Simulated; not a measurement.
# N_O in ZrO₂ by PBEsol and r²SCAN

N on an O site (N_O) in ZrO₂ (Pca2₁), in a supercell of 96 atoms, run with PBEsol and with r²SCAN, both on PBEsol geometries, the first with 2 × 2 × 2 k-points, the second with 1 × 1 × 1 k-points. Chemical potentials are those of the pure elements in each functional. For O that is the O-rich limit. Other conditions shift all charge states alike, by an amount that depends on the compounds of N too. Each panel has its own valence edge at zero. The table lists the levels that lie inside the gap in both.

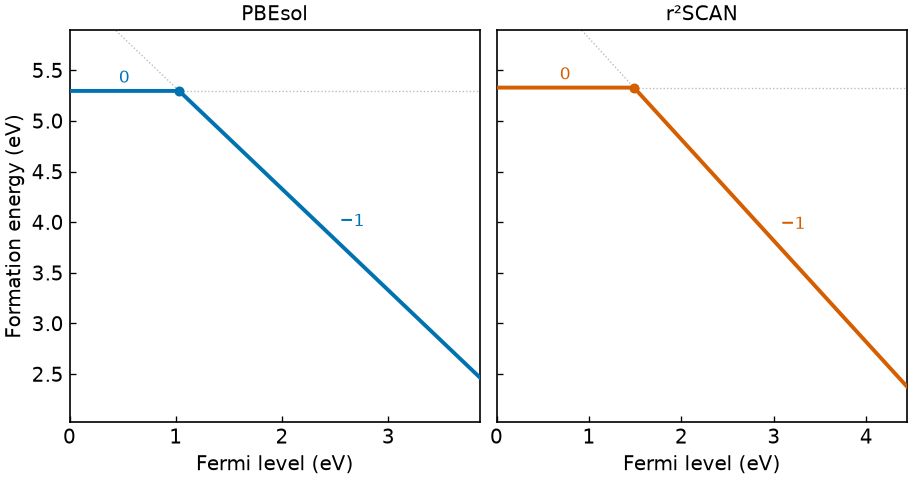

| level above the valence edge (eV) | PBEsol | r²SCAN |
| --- | --- | --- |
| ε(0/−1) | 1.03 | 1.49 |
| gap | 3.86 | 4.44 |

The gap opens from 3.86 eV in PBEsol to 4.44 eV in r²SCAN. Through the gap the lowest state goes 0 → −1 in both. ε(0/−1) moves up by 0.46 eV, counted from each one's valence edge. The k-points differ too, so differences of a tenth of an eV needn't come from the functional. Charge states from 0 to −1 were run. Dotted lines continue the other charge states. Whether ZrO₂ takes this structure at room conditions isn't tested here.

Values given without a source come from calculations.

Wall times in the study that this comes from, which may hold more runs than are used here, all on 8 threads of Arm Neoverse V2, shared host:

| run | level | formula | atoms | charge | k-mesh | cutoff | runs | wall time |
| --- | --- | --- | --- | --- | --- | --- | --- | --- |
| cell relaxation | PBEsol | ZrO2 | 12 | 0 | 5×6×6 | 420 eV | 1 | 35 s |
| DFPT phonons | PBEsol | ZrO2 | 12 | 0 | 5×5×5 | 420 eV | 1 | 2.5 min |
| SCF | PBEsol | ZrO2 | 12 to 96 | 0 | 1×1×1 to 5×6×6 | 420 eV | 3 | 4.6 to 14 s each |
| relaxation of atoms | PBEsol | ZrO2; Zr32NO63 | 24 to 96 | -1 to 0 | 1×1×1 to 2×1×2 | 420 eV | 4 | 6 to 97 s each |
| relaxation of atoms | PBEsol, spin-polarised | Zr32NO63 | 96 | 0 | 1×1×1 | 420 eV | 1 | 4.1 min |
| SCF and bands | PBEsol | ZrO2 | 12 | 0 | 5×6×6 | 420 eV | 2 | 39 s each |
| SCF, from a saved state | PBEsol | Zr32NO63 | 96 | -1 | 2×2×2 | 420 eV | 1 | 1.8 min |
| SCF, from a saved state | PBEsol, spin-polarised | Zr32NO63 | 96 | 0 | 2×2×2 | 420 eV | 1 | 5.3 min |
| SCF and fields at the nuclei, from a saved state | PBEsol, spin-polarised | Zr32NO63 | 96 | 0 | 2×2×2 | 420 eV | 1 | 4.7 min |
| place-levels (post-processing) | PBEsol | Zr32NO63 | 96 | 0 | – | – | 1 | 0.25 s |
| SCF | r2SCAN | Zr32NO63; ZrO2 | 48 to 96 | -1 to 0 | 1×1×1 to 2×1×1 | 500 eV | 2 | 20 to 42 s each |
| SCF | r2SCAN, spin-polarised | Zr32NO63 | 96 | 0 | 1×1×1 | 500 eV | 1 | 1.8 min |
| SCF and bands | r2SCAN | ZrO2 | 12 | 0 | 5×6×6 | 500 eV | 1 | 65 s |
| place-levels (post-processing) | r2SCAN | Zr32NO63 | 96 | 0 | – | – | 1 | 0.16 s |

Each time is that of one step. Some steps read the files of earlier runs, which need not all be listed here.
